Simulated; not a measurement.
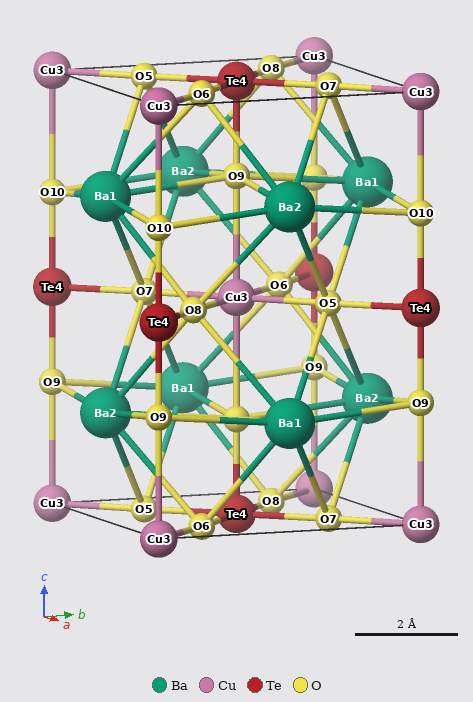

**Figure 1.** The structure as given in the input (ball-and-stick view of the cell 2 times as large as that of the calculation, set on its symmetry axes, seen slightly off an axis; atoms are numbered from 1 in the order of the input).

# Single-point calculation, with input and output: Ba₂CuTeO₆ (part 1 of 2)

The run: single-point calculation of Ba₂CuTeO₆ (I4/m, 10 atoms in the cell). Method and program: DFT PBE+U, scalar-relativistic, plane waves, PAW, Ueff = 4 eV on Cu d, spin-polarised.

The structure derives from an entry of the Crystallography Open Database. Figures and captions count atoms from 1; the log counts them from 0 in places.

### The program's output
```
Ba: projections on atomic orbitals take those of the free atom [Kr 4d10] 5s2 5p6 6s2, of charge +0.00 (hamiltonian.pseudopotentials.projection_atoms); the dataset's partial waves leave at most 9.7e-6 of an orbital's norm unspanned inside its sphere
Cu: projections on atomic orbitals take those of the free atom [Ne] 3s2 3p6 3d10 4s1, of charge +0.00 (hamiltonian.pseudopotentials.projection_atoms); the dataset's partial waves leave at most 2.0e-6 of an orbital's norm unspanned inside its sphere
Te: projections on atomic orbitals take those of the free atom [Kr] 4d10 5s2 5p4, of charge +0.00 (hamiltonian.pseudopotentials.projection_atoms); the dataset's partial waves leave at most 7.8e-6 of an orbital's norm unspanned inside its sphere
O: projections on atomic orbitals take those of the free atom [He] 2s2 2p4, of charge +0.00 (hamiltonian.pseudopotentials.projection_atoms); the dataset's partial waves leave at most 1.9e-8 of an orbital's norm unspanned inside its sphere
Engine: dft, x86_64-unknown-linux-gnu
Pseudopotentials: kind: paw
Pseudopotential: Ba, paw, valence charge 10, recommended cutoff 420 eV (normal), Ba.paw
Pseudopotential: Cu, paw, valence charge 19, recommended cutoff 420 eV (normal), Cu.paw
Pseudopotential: Te, paw, valence charge 16, recommended cutoff 420 eV (normal), Te.paw
Pseudopotential: O, paw, valence charge 6, recommended cutoff 420 eV (normal), O.paw
Functional definition: PBE
  parameter kappa = 0.804
  parameter beta = 0.06672455060314922
  exchange = pbe_x(kappa = kappa, mu = beta*pi^2/3)
  correlation = pbe_c(beta = beta)
Crystal: 10 atoms, lattice volume = 135.047 Å³
Basis set: ecut = 420 eV, 2655 PW (Γ), exchange–correlation on 80×80×80 points (8 copies of the dense FFT grid, shifted against one another)
Bands: 56, of which v1, the nominal top of the filled ones, is band 46 counted from 1 (45 counted from 0)
Symmetry: 8 space group operations
Space group: I4/m (ITA 87), of the structure as read, at distance tolerance 5.1e-5 Å
Magnetic group: BNS 87.75 (UNI 735), of the structure as read, at distance tolerance 5.1e-5 Å
k-points: 14 of 64
Non-local potential: Ba, projectors of the file, l = 0: 3, l = 1: 2, l = 2: 2, l = 3: 2
Non-local potential: Cu, projectors of the file, l = 0: 3, l = 1: 2, l = 2: 3, l = 3: 1
Non-local potential: Te, projectors of the file, l = 0: 2, l = 1: 2, l = 2: 2, l = 3: 2
Non-local potential: O, projectors of the file, l = 0: 2, l = 1: 2, l = 2: 1
PAW form: soft (Blöchl's): semilocal exchange-correlation on the pseudo side does not see the compensation charge
PAW one-centre angular grid: Ba, 194 points (default); XC on 64 Gauss nodes
PAW one-centre angular grid: Cu, 590 points (default); XC on 64 Gauss nodes
PAW one-centre angular grid: Te, 590 points (default); XC on 64 Gauss nodes
PAW one-centre angular grid: O, 110 points (default); XC on 64 Gauss nodes
Initial density: superposition of atomic densities (chi_scale 0.1, normalization cell, long waves kept (reshape's long-wave potential 0.00 eV rms))
Starting moments: Σ|m| = 1 μB on 1 of 10 sites
Initial wavefunctions: pseudopotential atomic-orbital guess
Functional: x = pbe(κ = 0.804, μ = 0.2195149727645171), c = pbe(β = 0.06672455060314922)
SCF iter   1: F=—  HF=-28913.568691 eV  |F-HF|=—  |Δ(HF+E_count)|=         —  Δρ=4.48e-2 (↑4.00e-2 ↓4.48e-2)  dr2=1.04e1  dr2_m=8.99e-1  M=0.510 μB ∫|m|=0.537 μB  β_m=0.30  ethr=3.10e-3  ⟨swp⟩=11.2  Hψ=8424  notcnv=0  defer=4
preconditioner: auto → Kerker (q_TF=auto, 2.555 Å⁻¹)  [metal: Δε(μ)=0.045 eV  Ē_g=12.475 eV  σ=0.050 eV  W_gap=0.44  n_scr=34 (ndim 8)  ℏωp=26.5 eV  f_vac=0.000  D(μ)=3.81/eV (n_scr^D=26)]
spin=Collinear: Kerker preconditioning applied to the charge; magnetization (m = ρ↑ − ρ↓) channel mixes plain (no charge-response kernel on spin).
SCF iter   2: F=—  HF=-28912.617945 eV  |F-HF|=—  |Δ(HF+E_count)|=   9.51e-1  Δρ=2.85e-2 (↑2.75e-2 ↓2.85e-2)  dr2=6.76e0  dr2_m=1.55e-1  M=0.874 μB ∫|m|=0.897 μB  β_m=0.30  ethr=3.10e-3  ⟨swp⟩=3.1  Hψ=2097  notcnv=0  defer=122
preconditioner: auto → Resta (q_TF=auto, 2.555 Å⁻¹)  ε∞=5.4  [insulator: Δε(μ)=0.131 eV  Ē_g=12.636 eV  σ=0.050 eV  W_gap=0.87  n_scr=34 (ndim 8)  ℏωp=26.5 eV  f_vac=0.000  D(μ)=1.53/eV (n_scr^D=8)  ε∞_Penn≈5.4]
spin=Collinear: Resta preconditioning applied to the charge; magnetization (m = ρ↑ − ρ↓) channel mixes plain (no charge-response kernel on spin).
SCF iter   3: F=—  HF=-28910.855187 eV  |F-HF|=—  |Δ(HF+E_count)|=    1.76e0  Δρ=2.20e-2 (↑9.87e-3 ↓2.20e-2)  dr2=1.35e0  dr2_m=1.49e-1  M=0.864 μB ∫|m|=0.888 μB  β_m=0.30  ethr=3.10e-3  ⟨swp⟩=6.3  Hψ=3155  notcnv=0  defer=122
SCF iter   4: F=—  HF=-28910.424789 eV  |F-HF|=—  |Δ(HF+E_count)|=   4.30e-1  Δρ=9.21e-3 (↑9.21e-3 ↓6.22e-3)  dr2=2.17e-1  dr2_m=2.87e-2  M=0.937 μB ∫|m|=0.970 μB  β_m=0.30  ethr=1.48e-3  ⟨swp⟩=5.8  Hψ=3369  notcnv=0  defer=101
SCF iter   5: F=—  HF=-28910.433631 eV  |F-HF|=—  |Δ(HF+E_count)|=   8.84e-3  Δρ=6.52e-3 (↑6.52e-3 ↓5.41e-3)  dr2=1.14e-1  dr2_m=1.97e-2  M=0.963 μB ∫|m|=1.003 μB  β_m=1.00  ethr=2.38e-4  ⟨swp⟩=4.2  Hψ=3254  notcnv=0  defer=105
SCF iter   6: F=—  HF=-28910.471663 eV  |F-HF|=—  |Δ(HF+E_count)|=   3.80e-2  Δρ=6.40e-3 (↑2.34e-3 ↓6.40e-3)  dr2=6.79e-2  dr2_m=6.25e-3  M=0.998 μB ∫|m|=1.053 μB  β_m=0.30  ethr=1.25e-4  ⟨swp⟩=4.3  Hψ=3210  notcnv=0  defer=105
SCF iter   7: F=—  HF=-28910.483119 eV  |F-HF|=—  |Δ(HF+E_count)|=   1.15e-2  Δρ=2.33e-3 (↑9.79e-4 ↓2.33e-3)  dr2=4.11e-3  dr2_m=2.44e-3  M=1.000 μB ∫|m|=1.063 μB  β_m=1.00  ethr=7.46e-5  ⟨swp⟩=2.2  Hψ=2339  notcnv=0  defer=104
SCF iter   8: F=—  HF=-28910.500340 eV  |F-HF|=—  |Δ(HF+E_count)|=   1.72e-2  Δρ=2.41e-3 (↑7.78e-4 ↓2.41e-3)  dr2=9.92e-3  dr2_m=1.02e-3  M=1.000 μB ∫|m|=1.069 μB  β_m=1.00  ethr=4.52e-6  ⟨swp⟩=2.0  Hψ=2778  notcnv=0  defer=104
SCF iter   9: F=—  HF=-28910.512975 eV  |F-HF|=—  |Δ(HF+E_count)|=   1.26e-2  Δρ=2.17e-3 (↑1.04e-3 ↓2.17e-3)  dr2=1.14e-2  dr2_m=4.34e-4  M=1.000 μB ∫|m|=1.070 μB  β_m=1.00  ethr=4.52e-6  ⟨swp⟩=2.0  Hψ=2054  notcnv=0  defer=104
SCF iter  10: F=—  HF=-28910.519830 eV  |F-HF|=—  |Δ(HF+E_count)|=   6.85e-3  Δρ=3.81e-4 (↑3.81e-4 ↓2.30e-4)  dr2=3.69e-4  dr2_m=4.14e-5  M=1.000 μB ∫|m|=1.068 μB  β_m=0.30  ethr=4.52e-6  ⟨swp⟩=2.0  Hψ=2845  notcnv=0  defer=104
Mixer restart at iter 10: flushing history
spin-set hold released at iteration 10 (site moments contracting): the magnetisation degrees of freedom join the quasi-Newton model from the next iteration; the mixer history was flushed
SCF iter  11: F=—  HF=-28910.524984 eV  |F-HF|=—  |Δ(HF+E_count)|=   5.15e-3  Δρ=9.20e-4 (↑2.51e-4 ↓9.20e-4)  dr2=1.80e-3  dr2_m=1.57e-4  M=1.000 μB ∫|m|=1.069 μB  β_m=0.65  ethr=4.05e-7  ⟨swp⟩=2.6  Hψ=2852  notcnv=0  defer=104
SCF iter  12: F=—  HF=-28910.530957 eV  |F-HF|=—  |Δ(HF+E_count)|=   5.97e-3  Δρ=1.13e-3 (↑3.31e-4 ↓1.13e-3)  dr2=1.51e-3  dr2_m=5.68e-4  M=1.000 μB ∫|m|=1.070 μB  β_m=0.82  ethr=4.05e-7  ⟨swp⟩=2.1  Hψ=2736  notcnv=0  defer=104
SCF iter  13: F=—  HF=-28910.534405 eV  |F-HF|=—  |Δ(HF+E_count)|=   3.45e-3  Δρ=1.83e-3 (↑5.51e-4 ↓1.83e-3)  dr2=5.57e-3  dr2_m=5.44e-4  M=1.000 μB ∫|m|=1.070 μB  β_m=0.72  ethr=4.05e-7  ⟨swp⟩=2.7  Hψ=2811  notcnv=0  defer=104
SCF iter  14: F=—  HF=-28910.533096 eV  |F-HF|=—  |Δ(HF+E_count)|=   1.31e-3  Δρ=1.60e-4 (↑1.52e-4 ↓1.60e-4)  dr2=1.09e-4  dr2_m=4.67e-7  M=1.000 μB ∫|m|=1.068 μB  β_m=0.65  ethr=4.05e-7  ⟨swp⟩=2.5  Hψ=2877  notcnv=0  defer=104
SCF iter  15: F=—  HF=-28910.533085 eV  |F-HF|=—  |Δ(HF+E_count)|=   1.13e-5  Δρ=8.00e-5 (↑5.97e-5 ↓8.00e-5)  dr2=1.70e-5  dr2_m=4.65e-7  M=1.000 μB ∫|m|=1.068 μB  β_m=0.82  ethr=1.20e-7  ⟨swp⟩=2.0  Hψ=2817  notcnv=0  defer=105
SCF iter  16: F=—  HF=-28910.533085 eV  |F-HF|=—  |Δ(HF+E_count)|=   5.05e-7  Δρ=5.29e-5 (↑2.59e-5 ↓5.29e-5)  dr2=5.01e-6  dr2_m=4.15e-7  M=1.000 μB ∫|m|=1.068 μB  β_m=0.91  ethr=1.87e-8  ⟨swp⟩=2.0  Hψ=2586  notcnv=0  defer=105
SCF iter  17: F=—  HF=-28910.533085 eV  |F-HF|=—  |Δ(HF+E_count)|=   5.85e-8  Δρ=2.20e-5 (↑1.87e-5 ↓2.20e-5)  dr2=1.62e-6  dr2_m=2.48e-8  M=1.000 μB ∫|m|=1.068 μB  β_m=0.72  ethr=5.50e-9  ⟨swp⟩=2.0  Hψ=2484  notcnv=0  defer=105
SCF iter  18: F=—  HF=-28910.533084 eV  |F-HF|=—  |Δ(HF+E_count)|=   4.25e-7  Δρ=7.11e-6 (↑2.83e-6 ↓7.11e-6)  dr2=1.29e-7  dr2_m=8.54e-9  M=1.000 μB ∫|m|=1.068 μB  β_m=0.86  ethr=1.78e-9  ⟨swp⟩=2.0  Hψ=2575  notcnv=0  defer=105
SCF iter  19: F=-28910.533084 eV  HF=-28910.533084 eV  |F-HF|=3.39e-9  |Δ(HF+E_count)|=   1.07e-8  Δρ=1.64e-6 (↑8.40e-7 ↓1.64e-6)  dr2=3.06e-9  dr2_m=1.13e-9  M=1.000 μB ∫|m|=1.068 μB  ethr=1.10e-10  ⟨swp⟩=16.5  Hψ=9546  notcnv=0
SCF 1 converged in 19 iterations: F = -28910.533084 eV  dr2 = 3.06e-9
  greatest PAW one-centre occupation: 1.000 electrons in one spin orbital (limit 2), on the Cu atom at site 2 (counted from 0), in its partial waves of l = 0
```

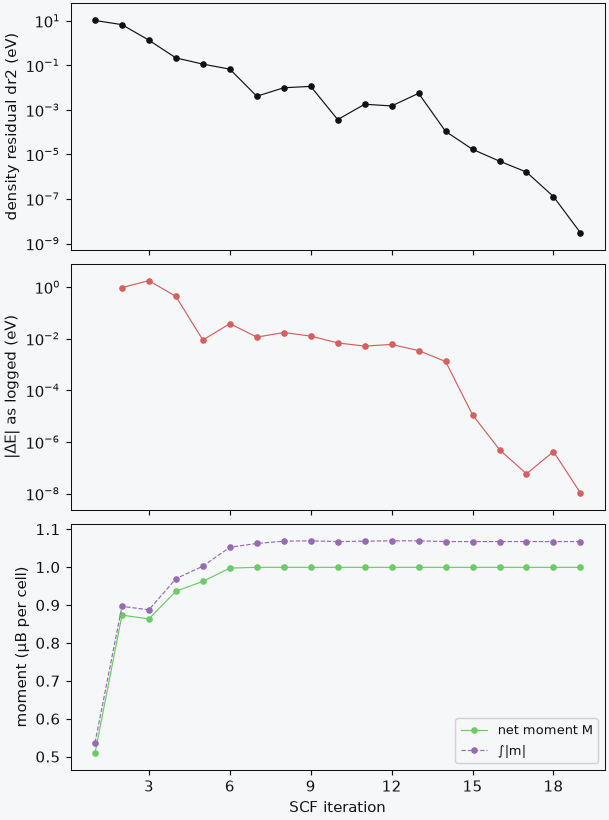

**Figure 2.** Convergence of the self-consistent field: density residual dr2, size of the energy change and magnetic moment against the SCF iteration. The residual falls unevenly and jumps up by a factor of two or more 3 times on the way down. The net moment goes from 0.5 to 1.0 μB per cell.

```
SCF converged after 19 iterations
Magnetization: 1.0000 μB (46.0000 up, 45.0000 down)
Absolute magnetization: 1.0545 μB (∫|ρ↑−ρ↓|, with the PAW one-centre terms)
Spin contamination: 0.0019 ħ² per cell (⟨S²⟩ above its minimum at these occupations)
Per-site moments (μB) at R_I (Å): [(-0.0005920945314525525, 1.1582839119772694), (-0.0005920945314523477, 1.1582839119772694), (0.6530013031819979, 0.8272880993921499), (0.009486873816463313, 0.7807508774999998), (0.057355251088578876, 0.8044763438105965), (0.05735525108857879, 0.8044763438105966), (0.057355251088578876, 0.8044763438105965), (0.057355251088578925, 0.8044763438105967), (0.03673405663618914, 0.7807508774999999), (0.036734056636189096, 0.7807508774999998)]
Free energy (F): -28910.533084 eV
Harris-Foulkes:  -28910.533084 eV  (|F-HF|=3.39e-9)
Internal energy: -28910.533084 eV  (E = F + TS)
E sigma→0 (E₀):  -28910.533084 eV
Entropy (-TS):   -0.000000 eV (-0.000 meV/atom)
Fermi energy:    10.573374 eV
--- Per-component energies (eV) ---
  E_band       = -634.115965
  E_kinetic    = 1880.683094
  E_local      = -9258.701336  (includes V_loc(G=0)·N_el)
  E_nonlocal   = 485.241502
  E_hartree    = 4231.336078
  E_xc         = -997.428210
  E_vxc        = -1062.824020  (∫ρ·V_xc dr)
  E_hubbard    = 0.597700  (on-site DFT+U / exact-exchange correction)
  E_vhub       = -17.436162  (the Hubbard potential's part of the band-sum identity)
  E_paw        = -17730.498011  (= ΣΔE_a)
  E_vpaw       = -1123.765481  (= ΣTr[D̂ρ^β])
  E_aug_tail   = 0.014870  (compensation charges beyond the density's cutoff)
  E_ewald      = -7521.778774
  E_smearing   = -0.000000  (= −TS)
  E_closure    = -0.000000  (closes the sum)
  Σ components = -28910.533084   (vs F -28910.533084, Δ=0.00e0)
```

Time and hardware: the PBE+U single point behind this (10 atoms in its input) needed 5.7 s of wall time on 8 threads of AMD EPYC 7R43 (Zen 3), with a peak memory of 0.94 GiB. Command: `dft run input.yaml --threads 8 --pin off --max-ram 22528MiB --backend cpu --events-out ev --progress --plain --runs-dir out`. The host was shared, and the program was a development build.
